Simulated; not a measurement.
# Li₇Ge₂: a superstructure and its bands

Li₇Ge₂ in the orthorhombic space group Cmmm, a = 9.114 Å, b = 13.072 Å and c = 4.458 Å. Its primitive cell is 18 times as large as that of a simpler lattice with one atom a cell, if the elements that take turns on its sites are counted as one. The map shows how much of each wave vector k of the small cell the states hold. For this picture levels are drawn 200 meV wide (full width at half height); dark means much weight. Taken from an r²SCAN calculation by the program (a plane-wave cutoff of 500 eV and 6 × 6 × 8 k-points). Zero is the Fermi level. Labels are those of the small cell's zone, taken as ideal and cubic; the true cell departs from that a little, so points that a cubic lattice makes alike can differ here.

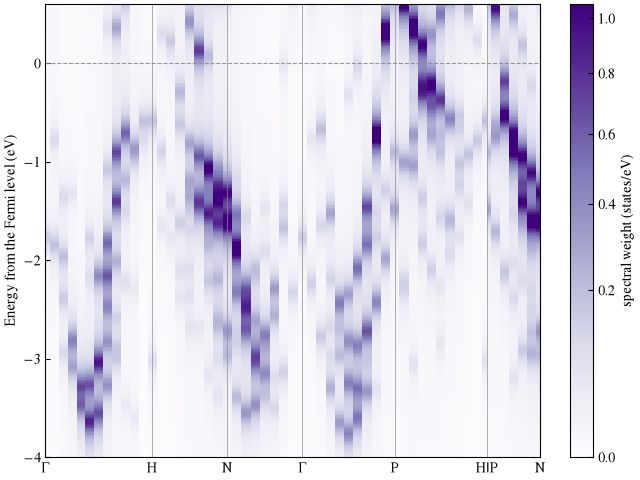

Between −4.0 eV and the Fermi level, under 1 % of the weight lies in levels that hold at least 0.8 of a state (levels at one energy counted together), and 98 % in levels under half. In this range no band of the simple lattice runs through unbroken. Deeper bands aren't counted, and may be mixed less or more.

**Why are some of the bands faint?** The true cell is 18 times as large, so 18 wave vectors of the small cell fold onto one, and the order mixes their states. A state's shares over them add up to one. A state that is faint here has its weight at the others.

Spin–orbit coupling is left out. The structure is taken as given: this run doesn't tell whether it is the form that the compound takes at room conditions.

The run (SCF, states at listed k-points, bands and DOS, r2SCAN, Li7Ge2, 18 atoms, k-mesh 6×6×8, cutoff 500 eV, dense mesh 8×8×12) took 2.6 min on 4 threads of Arm Neoverse V1, shared host.
